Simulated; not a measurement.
# SiO2 (P3_221): V_Si, q = −2

Wanted: the geometry of V_Si at charge −2 in SiO2 (P3_221), and the states that it brings. We take a cell of 72 host atoms with 1 Si taken out.

Program: an electronic-structure code. Level of theory: plane-wave PAW DFT, PBEsol; relaxation and single points of a defect supercell at fixed charge in a uniform background. Results are calculated unless marked as measured.

### Step 1. The structure

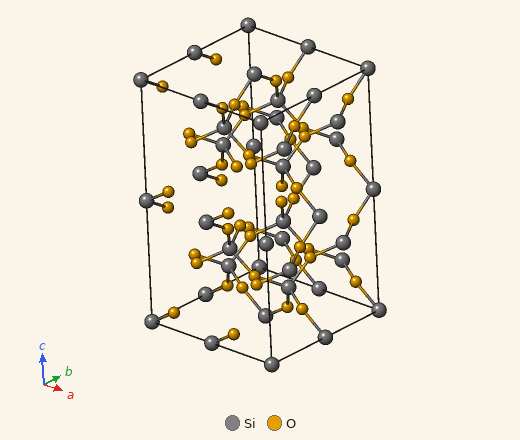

Start, viewed from a free direction; silicon grey, oxygen orange. Bonds to atoms that aren't drawn are left out. Some periodic images of atoms are drawn too.

The cell holds 71 atoms: 23 Si and 48 O. Cell: a = 9.896 Å, b = 9.896 Å, c = 10.882 Å, α = 90.0°, β = 90.0°, γ = 120.0°. It derives from SiO2 (space group P3_221). Nearest the centre at fractional (0.265, 0.265, 0.500): O5 at 1.62 Å, O16 at 1.62 Å, O7 at 1.62 Å, O14 at 1.62 Å, Si45 at 3.08 Å, Si20 at 3.08 Å, Si10 at 3.08 Å, Si3 at 3.08 Å. The cell carries charge −2.

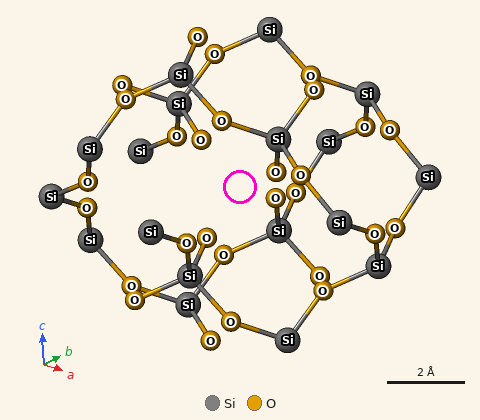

The atoms within 5 Å of the centre. A ring marks the centre wherever it is empty.

The host's dielectric constants go in as inputs: (2.49, 2.49, 2.52) for the electrons alone, (4.63, 4.63, 4.85) with the ions, from a response run on this crystal (DFPT, PBEsol) at that run's own cell.

The cell's shortest repeat is 9.9 Å.

Spin is on, and the cell's moment is fixed at 2 μB.

### Step 2. Relaxation, PBEsol

Random displacements of about 0.05 Å break the site symmetry at the start, so that the relaxation can reach a distorted minimum if there is one. Forces are taken at one point at (¼, ¼, ¼). The cell holds 2 electrons more than the neutral one, with a uniform background that keeps it neutral on the whole. The moment is locked at 2 μB to get this spin state; other moments, where tried, are runs of their own.

Contents of qm2_M2.relax/input.yaml:

```yaml
crystal:
  lattice:
    - [9.89647401, 0.0, 0.0]
    - [-4.94823701, 8.5705979, 0.0]
    - [0.0, 0.0, 10.88248217]
  atoms:
    - { symbol: Si, position: [0.0, 0.23513139, 0.16666667] }
    - { symbol: Si, position: [0.26486861, 0.26486861, 0.0] }
    - { symbol: Si, position: [0.23513139, 0.0, 0.33333333] }
    - { symbol: O, position: [0.07267881, 0.36643258, 0.27399048] }
    - { symbol: O, position: [0.29375378, 0.42732119, 0.44065715] }
    - { symbol: O, position: [0.13356742, 0.20624622, 0.10732382] }
    - { symbol: O, position: [0.20624622, 0.13356742, 0.39267618] }
    - { symbol: O, position: [0.42732119, 0.29375378, 0.05934285] }
    - { symbol: O, position: [0.36643258, 0.07267881, 0.22600952] }
    - { symbol: Si, position: [0.0, 0.23513139, 0.66666667] }
    - { symbol: Si, position: [0.23513139, 0.0, 0.83333333] }
    - { symbol: O, position: [0.07267881, 0.36643258, 0.77399048] }
    - { symbol: O, position: [0.29375378, 0.42732119, 0.94065715] }
    - { symbol: O, position: [0.13356742, 0.20624622, 0.60732382] }
    - { symbol: O, position: [0.20624622, 0.13356742, 0.89267618] }
    - { symbol: O, position: [0.42732119, 0.29375378, 0.55934285] }
    - { symbol: O, position: [0.36643258, 0.07267881, 0.72600952] }
    - { symbol: Si, position: [0.0, 0.73513139, 0.16666667] }
    - { symbol: Si, position: [0.26486861, 0.76486861, 0.0] }
    - { symbol: Si, position: [0.23513139, 0.5, 0.33333333] }
    - { symbol: O, position: [0.07267881, 0.86643258, 0.27399048] }
    - { symbol: O, position: [0.29375378, 0.92732119, 0.44065715] }
    - { symbol: O, position: [0.13356742, 0.70624622, 0.10732382] }
    - { symbol: O, position: [0.20624622, 0.63356742, 0.39267618] }
    - { symbol: O, position: [0.42732119, 0.79375378, 0.05934285] }
    - { symbol: O, position: [0.36643258, 0.57267881, 0.22600952] }
    - { symbol: Si, position: [0.0, 0.73513139, 0.66666667] }
    - { symbol: Si, position: [0.26486861, 0.76486861, 0.5] }
    - { symbol: Si, position: [0.23513139, 0.5, 0.83333333] }
    - { symbol: O, position: [0.07267881, 0.86643258, 0.77399048] }
    - { symbol: O, position: [0.29375378, 0.92732119, 0.94065715] }
    - { symbol: O, position: [0.13356742, 0.70624622, 0.60732382] }
    - { symbol: O, position: [0.20624622, 0.63356742, 0.89267618] }
    - { symbol: O, position: [0.42732119, 0.79375378, 0.55934285] }
    - { symbol: O, position: [0.36643258, 0.57267881, 0.72600952] }
    - { symbol: Si, position: [0.5, 0.23513139, 0.16666667] }
    - { symbol: Si, position: [0.76486861, 0.26486861, 0.0] }
    - { symbol: Si, position: [0.73513139, 0.0, 0.33333333] }
    - { symbol: O, position: [0.57267881, 0.36643258, 0.27399048] }
    - { symbol: O, position: [0.79375378, 0.42732119, 0.44065715] }
    - { symbol: O, position: [0.63356742, 0.20624622, 0.10732382] }
    - { symbol: O, position: [0.70624622, 0.13356742, 0.39267618] }
    - { symbol: O, position: [0.92732119, 0.29375378, 0.05934285] }
    - { symbol: O, position: [0.86643258, 0.07267881, 0.22600952] }
    - { symbol: Si, position: [0.5, 0.23513139, 0.66666667] }
    - { symbol: Si, position: [0.76486861, 0.26486861, 0.5] }
    - { symbol: Si, position: [0.73513139, 0.0, 0.83333333] }
    - { symbol: O, position: [0.57267881, 0.36643258, 0.77399048] }
    - { symbol: O, position: [0.79375378, 0.42732119, 0.94065715] }
    - { symbol: O, position: [0.63356742, 0.20624622, 0.60732382] }
    - { symbol: O, position: [0.70624622, 0.13356742, 0.89267618] }
    - { symbol: O, position: [0.92732119, 0.29375378, 0.55934285] }
    - { symbol: O, position: [0.86643258, 0.07267881, 0.72600952] }
    - { symbol: Si, position: [0.5, 0.73513139, 0.16666667] }
    - { symbol: Si, position: [0.76486861, 0.76486861, 0.0] }
    - { symbol: Si, position: [0.73513139, 0.5, 0.33333333] }
    - { symbol: O, position: [0.57267881, 0.86643258, 0.27399048] }
    - { symbol: O, position: [0.79375378, 0.92732119, 0.44065715] }
    - { symbol: O, position: [0.63356742, 0.70624622, 0.10732382] }
    - { symbol: O, position: [0.70624622, 0.63356742, 0.39267618] }
    - { symbol: O, position: [0.92732119, 0.79375378, 0.05934285] }
    - { symbol: O, position: [0.86643258, 0.57267881, 0.22600952] }
    - { symbol: Si, position: [0.5, 0.73513139, 0.66666667] }
    - { symbol: Si, position: [0.76486861, 0.76486861, 0.5] }
    - { symbol: Si, position: [0.73513139, 0.5, 0.83333333] }
    - { symbol: O, position: [0.57267881, 0.86643258, 0.77399048] }
    - { symbol: O, position: [0.79375378, 0.92732119, 0.94065715] }
    - { symbol: O, position: [0.63356742, 0.70624622, 0.60732382] }
    - { symbol: O, position: [0.70624622, 0.63356742, 0.89267618] }
    - { symbol: O, position: [0.92732119, 0.79375378, 0.55934285] }
    - { symbol: O, position: [0.86643258, 0.57267881, 0.72600952] }
  host:
    repeats: [2, 2, 2]
    atoms:
      - { symbol: Si, position: [0.0, 0.47026278, 0.33333333] }
      - { symbol: Si, position: [0.52973722, 0.52973722, 0.0] }
      # ... 7 more atoms of the perfect host
total_charge: -2
basis:
  ecutwfc: 420
  xc_grid: 2
hamiltonian:
  xc: pbesol
  pseudopotentials: { kind: paw, paw: { folder: soft_1 }, xc_functional: pbe }
kpoints:
  mp_grid: { grid: [1, 1, 1], shift: [0.25, 0.25, 0.25] }
magnetization:
  spin_polarized: true
  initial_magnetization: 2
  spin_locking: { lock_magnetization: hard }
scf:
  occupations: { method: fixed }
  max_iter: 80
output:
  forces: true
  charged_corrections:
    epsilon: [2.49, 2.49, 2.52]
    static_epsilon: [4.63, 4.63, 4.85]
    defect_position: [0.264869, 0.264869, 0.5]
relax:
  f_tol: 0.02
  max_steps: 80
  random_displacement: { amplitude: 0.05, seed: 2454 }
checkpoint:
  write: "../qm2_M2.relax.run"
  compress: false
  write_wavefunctions: true
  write_every: 100000
```

Command:

```sh
$ dft run input.yaml --threads 8 --pin off --max-ram 22609MiB --backend cpu --events-out ev --progress --plain --runs-dir out
```

Numbers of over 12 decimals in the logs are rounded to 6 here.

What it wrote:

```text
[... repeated set-up lines and file paths are left out, and long positions are rounded to six places ...]
Engine: dft, aarch64-unknown-linux-gnu
Pseudopotentials: kind: paw
Pseudopotential: Si, paw, valence charge 4, recommended cutoff 420 eV (normal), soft_1/Si.paw
Pseudopotential: O, paw, valence charge 6, recommended cutoff 420 eV (normal), soft_1/O.paw
Functional definition: PBEsol
  exchange = pbesol_x
  correlation = pbesol_c
Crystal: 71 atoms, lattice volume = 923.038 Å³
Basis set: ecut = 420 eV, 18049 PW (Γ), exchange–correlation on 144×144×150 points (8 copies of the dense FFT grid, shifted against one another)
Bands: 263, of which v1, the nominal top of the filled ones, is band 191 counted from 1 (190 counted from 0)
Symmetry: 1 space group operations
k-points: 1
Non-local potential: Si, projectors of the file, l = 0: 2, l = 1: 2, l = 2: 1
Non-local potential: O, projectors of the file, l = 0: 2, l = 1: 2, l = 2: 1
PAW form: soft (Blöchl's): semilocal exchange-correlation on the pseudo side does not see the compensation charge
PAW frozen core: Si, regenerated for the run's functional, and the local potential with it (the file was generated under x = pbe(κ = 0.804, μ = 0.219515), c = pbe(β = 0.066725))
PAW frozen core: O, regenerated for the run's functional, and the local potential with it (the file was generated under x = pbe(κ = 0.804, μ = 0.219515), c = pbe(β = 0.066725))
PAW one-centre angular grid: Si, 110 points (default); XC on 64 Gauss nodes
PAW one-centre angular grid: O, 110 points (default); XC on 64 Gauss nodes
Initial density: superposition of atomic densities (chi_scale 0.1, normalization cell, long waves kept (reshape's long-wave potential 0.33 eV rms))
Starting moments: Σ|m| = 2 μB on 71 of 71 sites
Initial wavefunctions: pseudopotential atomic-orbital guess
Functional: x = pbesol(κ = 0.804, μ = 0.123457), c = pbesol(β = 0.046)
SCF iter   1: F=—  HF=-41297.550885 eV  |F-HF|=—  |Δ(HF+E_count)|=         —  Δρ=6.04e-2 (↑5.56e-2 ↓6.04e-2)  dr2=1.11e2  dr2_m=1.83e0  M=2.000 μB ∫|m|=2.090 μB  β_m=0.30  ethr=3.10e-3  ⟨swp⟩=5.0  Hψ=1718  notcnv=0  defer=136
preconditioner: auto → Resta (q_TF=auto, 2.355 Å⁻¹)  ε∞=2.9  [insulator: Δε(μ)=0.130 eV  Ē_g=17.384 eV  n_scr=212 (ndim 8)  ℏωp=23.9 eV  f_vac=0.010  ε∞_Penn≈2.9]
spin=Collinear: Resta preconditioning applied to the charge; magnetization (m = ρ↑ − ρ↓) channel mixes plain (no charge-response kernel on spin).
SCF iter   2: F=—  HF=-41276.809755 eV  |F-HF|=—  |Δ(HF+E_count)|=    2.07e1  Δρ=4.13e-2 (↑2.79e-2 ↓4.13e-2)  dr2=4.03e1  dr2_m=1.86e0  M=2.000 μB ∫|m|=2.124 μB  β_m=0.38  ethr=3.10e-3  ⟨swp⟩=3.0  Hψ=1119  notcnv=0  defer=139
SCF iter   3: F=—  HF=-41272.937704 eV  |F-HF|=—  |Δ(HF+E_count)|=    3.87e0  Δρ=3.10e-2 (↑1.84e-2 ↓3.10e-2)  dr2=1.84e1  dr2_m=9.42e-1  M=2.000 μB ∫|m|=2.138 μB  β_m=0.37  ethr=3.10e-3  ⟨swp⟩=3.5  Hψ=796  notcnv=0  defer=140
SCF iter   4: F=—  HF=-41270.698605 eV  |F-HF|=—  |Δ(HF+E_count)|=    2.24e0  Δρ=2.99e-2 (↑1.08e-2 ↓2.99e-2)  dr2=1.57e1  dr2_m=1.58e0  M=2.000 μB ∫|m|=2.130 μB  β_m=0.52  ethr=3.10e-3  ⟨swp⟩=2.0  Hψ=766  notcnv=0  defer=140
SCF iter   5: F=—  HF=-41271.373529 eV  |F-HF|=—  |Δ(HF+E_count)|=   6.75e-1  Δρ=2.38e-2 (↑9.60e-3 ↓2.38e-2)  dr2=1.01e1  dr2_m=7.87e-1  M=2.000 μB ∫|m|=2.137 μB  β_m=0.45  ethr=3.10e-3  ⟨swp⟩=2.0  Hψ=840  notcnv=0  defer=140
SCF iter   6: F=—  HF=-41270.768423 eV  |F-HF|=—  |Δ(HF+E_count)|=   6.05e-1  Δρ=2.04e-2 (↑3.77e-3 ↓2.04e-2)  dr2=5.74e0  dr2_m=7.59e-1  M=2.000 μB ∫|m|=2.168 μB  β_m=0.54  ethr=2.65e-3  ⟨swp⟩=2.0  Hψ=555  notcnv=0  defer=134
SCF iter   7: F=—  HF=-41270.687552 eV  |F-HF|=—  |Δ(HF+E_count)|=   8.09e-2  Δρ=2.27e-2 (↑2.47e-3 ↓2.27e-2)  dr2=9.36e0  dr2_m=9.72e-1  M=2.000 μB ∫|m|=2.194 μB  β_m=0.40  ethr=1.50e-3  ⟨swp⟩=2.0  Hψ=552  notcnv=0  defer=133
SCF iter   8: F=—  HF=-41270.558308 eV  |F-HF|=—  |Δ(HF+E_count)|=   1.29e-1  Δρ=2.77e-2 (↑1.16e-3 ↓2.77e-2)  dr2=1.28e1  dr2_m=1.58e0  M=2.000 μB ∫|m|=2.228 μB  β_m=0.27  ethr=1.50e-3  ⟨swp⟩=2.0  Hψ=700  notcnv=0  defer=132
SCF iter   9: F=—  HF=-41270.303277 eV  |F-HF|=—  |Δ(HF+E_count)|=   2.55e-1  Δρ=1.62e-2 (↑1.15e-3 ↓1.62e-2)  dr2=4.07e0  dr2_m=5.58e-1  M=2.000 μB ∫|m|=2.169 μB  β_m=0.39  ethr=1.50e-3  ⟨swp⟩=2.0  Hψ=400  notcnv=0  defer=132
SCF iter  10: F=—  HF=-41270.021290 eV  |F-HF|=—  |Δ(HF+E_count)|=   2.82e-1  Δρ=1.23e-2 (↑7.88e-4 ↓1.23e-2)  dr2=2.27e0  dr2_m=3.26e-1  M=2.000 μB ∫|m|=2.124 μB  β_m=0.34  ethr=1.07e-3  ⟨swp⟩=2.0  Hψ=550  notcnv=0  defer=132
SCF iter  11: F=—  HF=-41270.237550 eV  |F-HF|=—  |Δ(HF+E_count)|=   2.16e-1  Δρ=2.56e-2 (↑7.65e-4 ↓2.56e-2)  dr2=1.05e1  dr2_m=1.35e0  M=2.000 μB ∫|m|=2.204 μB  β_m=0.36  ethr=5.95e-4  ⟨swp⟩=2.0  Hψ=550  notcnv=0  defer=137  recentre
SCF iter  12: F=—  HF=-41270.056228 eV  |F-HF|=—  |Δ(HF+E_count)|=   1.81e-1  Δρ=9.98e-3 (↑4.58e-4 ↓9.98e-3)  dr2=1.60e0  dr2_m=2.16e-1  M=2.000 μB ∫|m|=2.121 μB  β_m=0.30  ethr=5.95e-4  ⟨swp⟩=2.0  Hψ=563  notcnv=0  defer=132
SCF iter  13: F=—  HF=-41270.022580 eV  |F-HF|=—  |Δ(HF+E_count)|=   3.36e-2  Δρ=8.69e-3 (↑3.07e-4 ↓8.69e-3)  dr2=1.15e0  dr2_m=1.65e-1  M=2.000 μB ∫|m|=2.118 μB  β_m=0.35  ethr=4.18e-4  ⟨swp⟩=1.0  Hψ=394  notcnv=0  defer=132
[...]
relax step   7: F+E_penalty+E_count = -41274.29786228 eV  Δ(F+E_penalty+E_count) = -5.827e-2 eV  max|allowed force component| = 1.331e-1 eV/Å  Δτ_max = 0.1554 Å  (15 SCF iters, dr2 threshold 1.76e-5 eV, accepted)
relax step   8: F+E_penalty+E_count = -41274.31110258 eV  Δ(F+E_penalty+E_count) = -1.324e-2 eV  max|allowed force component| = 4.821e-2 eV/Å  Δτ_max = 0.0823 Å  (10 SCF iters, dr2 threshold 7.03e-6 eV, accepted)
relax step   9: F+E_penalty+E_count = -41274.31489566 eV  Δ(F+E_penalty+E_count) = -3.793e-3 eV  max|allowed force component| = 2.903e-2 eV/Å  Δτ_max = 0.0372 Å  (14 SCF iters, accepted)
relax step  10: F+E_penalty+E_count = -41274.31576417 eV  Δ(F+E_penalty+E_count) = -8.685e-4 eV  max|allowed force component| = 2.732e-2 eV/Å  Δτ_max = 0.0213 Å  (12 SCF iters, accepted)
relax step  11: F+E_penalty+E_count = -41274.31592455 eV  Δ(F+E_penalty+E_count) = -1.604e-4 eV  max|allowed force component| = 2.959e-2 eV/Å  Δτ_max = 0.0219 Å  (10 SCF iters, accepted)
relax step  12: F+E_penalty+E_count = -41274.31619091 eV  Δ(F+E_penalty+E_count) = -2.664e-4 eV  max|allowed force component| = 6.209e-3 eV/Å  Δτ_max = 0.0083 Å  (8 SCF iters, dr2 threshold 7.75e-7 eV, accepted)
[...]
relax step  13: F+E_penalty+E_count = -41274.31619094 eV  Δ(F+E_penalty+E_count) = -3.562e-8 eV  max|allowed force component| = 6.321e-3 eV/Å  Δτ_max = 0.0000 Å  (6 SCF iters, accepted)
NSCF: frozen V_eff on 1 k-points
the band table was solved once a step of the walk had ended and its energy, with any forces and stress, was formed, with the checks that follow a solve (2889 applications of the Hamiltonian). They found nothing against the state; [...]
SCF converged after 6 iterations
Stability checked in part: among states of this total moment the steps that led to this state did not find it unstable. No probe was made; neither looks for a lower state of another moment (fixed_total_moment; see scf.lower_state_search)
Magnetization: 2.0000 μB (192.0000 up, 190.0000 down)
Absolute magnetization: 2.1296 μB (∫|ρ↑−ρ↓|, with the PAW one-centre terms)
Spin contamination: 0.0073 ħ² per cell (⟨S²⟩ above its minimum at these occupations)
Per-site moments (μB) at R_I (Å): [(-6.37719455681085e-5, 0.663256), (-6.2549329614167e-6, 0.666241), (0.000383072, 0.657588), [... 68 left out ...]
Free energy (F): -41274.316191 eV
Harris-Foulkes:  -41274.316191 eV  (|F-HF|=5.25e-9)
Internal energy: -41274.316191 eV  (E = F + TS)
E sigma→0 (E₀):  -41274.316191 eV
Fermi energy:    3.686495 (↑ 3.269157, ↓ 3.686495) eV
--- Per-component energies (eV) ---
  E_band       = -1772.858830
  E_kinetic    = 9249.647441
  E_local      = -23451.088429  (includes V_loc(G=0)·N_el)
  E_nonlocal   = 3043.503250
  E_hartree    = 8530.826545
  E_xc         = -4713.963225
  E_vxc        = -5498.155432  (∫ρ·V_xc dr)
  E_paw        = -19032.843443  (= ΣΔE_a)
  E_vpaw       = -2178.458716  (= ΣTr[D̂ρ^β])
  E_aug_tail   = 0.039789  (compensation charges beyond the density's cutoff)
  E_ewald      = -14902.857836
  E_core_change = 2.419716  (= ΣΔE_core)
  E_smearing   = -0.000000  (= −TS)
  E_closure    = 0.000000  (closes the sum)
  E_deformation_potential = -22.790487  (in the stress; not in F)
  Σ components = -41274.316191   (vs F -41274.316191, Δ=0.00e0)
--- Forces (eV/Å), atoms counted from 1 ---
  atom   1  Si     0.00155390    -0.00153293    -0.00114170
  atom   2  Si     0.00016284    -0.00024190     0.00072890
  atom   3  Si    -0.00351860     0.00412606     0.00152274
  atom   4  O     -0.00037391     0.00024464     0.00051453
  atom   5  O     -0.00085445    -0.00028863    -0.00081845
  [... 1 atom left out ...]
  atom   7  O      0.00156060    -0.00045479    -0.00160277
  [... 2 atoms left out ...]
  atom  10  Si     0.00632119    -0.00274011    -0.00001863
  [... 3 atoms left out ...]
  atom  14  O     -0.00065366    -0.00022748     0.00064255
  [... 1 atom left out ...]
  atom  16  O      0.00195651     0.00120822    -0.00085942
  atom  17  O     -0.00008058    -0.00055516    -0.00023694
  [... 2 atoms left out ...]
  atom  20  Si     0.00264968    -0.00202597     0.00316635
  [... 24 atoms left out ...]
  atom  45  Si    -0.00381189     0.00213710    -0.00238854
  [... 26 atoms left out ...]
  max |Σ_I F_I| component: 1.45e-5 eV/Å
--- Charged-cell corrections in eV (Makov–Payne, q = -2.000 e, ε = [4.630, 4.630, 4.850]) ---
  F (periodic)     = -41274.316191  (uncorrected; the corrections below are reported, never added to it)
  E_corr1          = +1.786605  (monopole, q²α_M/2ε̄L, of the cell on which ε is isotropic)
  F Makov-Payne    = -41272.529586  (F + E_corr1; no measured alignment; for a localised charge, not one spread in a band: unchecked)
  no potential alignment in this run, which stands beside a crystal: run the host's input off dft write-host-input, and read the two finished runs by dft place-levels (neither reads a slab, a wire or a sheet, whose cell leaves a vacuum)
--- Band table (eV) ---
  k-point 0 ↑: bands = ["-17.2798", "-17.1125", "-17.0853", "-17.0487", [... 255 left out ...] "13.6810", "13.7493", "13.7943", "13.8538"]
  k-point 0 ↓: bands = ["-17.2782", "-17.1115", "-17.0833", "-17.0468", [... 255 left out ...] "13.7017", "13.7652", "13.8131", "13.8708"]
--- Relaxed structure (13 steps of the walk, 13 accepted, 0 SCFs on fresh bases) ---
  F+E_penalty+E_count = -41274.31619094 eV   max|allowed force component| = 6.321e-3 eV/Å
  atoms:
    - { symbol: Si, position: [0.002944, 0.243587, 0.169809] }
    - { symbol: Si, position: [0.267262, 0.266825, -0.000113] }
    - { symbol: Si, position: [0.227427, 0.017673, 0.335089] }
    - { symbol: O, position: [0.073974, 0.376355, 0.274111] }
    - { symbol: O, position: [0.282893, 0.448534, 0.465635] }
    [... 1 atom left out ...]
    - { symbol: O, position: [0.178839, 0.146351, 0.360431] }
    [... 2 atoms left out ...]
    - { symbol: Si, position: [0.018456, 0.227185, 0.664258] }
    [... 3 atoms left out ...]
    - { symbol: O, position: [0.146515, 0.177697, 0.638510] }
    [... 1 atom left out ...]
    - { symbol: O, position: [0.446180, 0.282803, 0.535715] }
    - { symbol: O, position: [0.376693, 0.073291, 0.726062] }
    [... 2 atoms left out ...]
    - { symbol: Si, position: [0.234761, 0.503556, 0.344360] }
    [... 24 atoms left out ...]
    - { symbol: Si, position: [0.503238, 0.234329, 0.655791] }
    [... 26 atoms left out ...]
```

Run time: 5 min. Hardware: 8 threads of Arm Neoverse V2, shared host; peak memory 2.7 GiB.

(Continued in part 2 of 2.)

[Logs are printed without paths, hosts, clocks, repeated set-up lines and the standing remarks that a program may print on its own settings, such as how far it seeks lower states.]

[Hosts, paths, dates, database ids (printed as entryN), source tags and the programs' standing remarks are cut or masked in the printed files.]

[A defect's name tells the site on which it was built; relaxed atoms can leave that site.]

[For some hosts the program warned that the k-mesh of the response run may be too coarse for force constants and the static dielectric constant; such warnings are not shown here.]
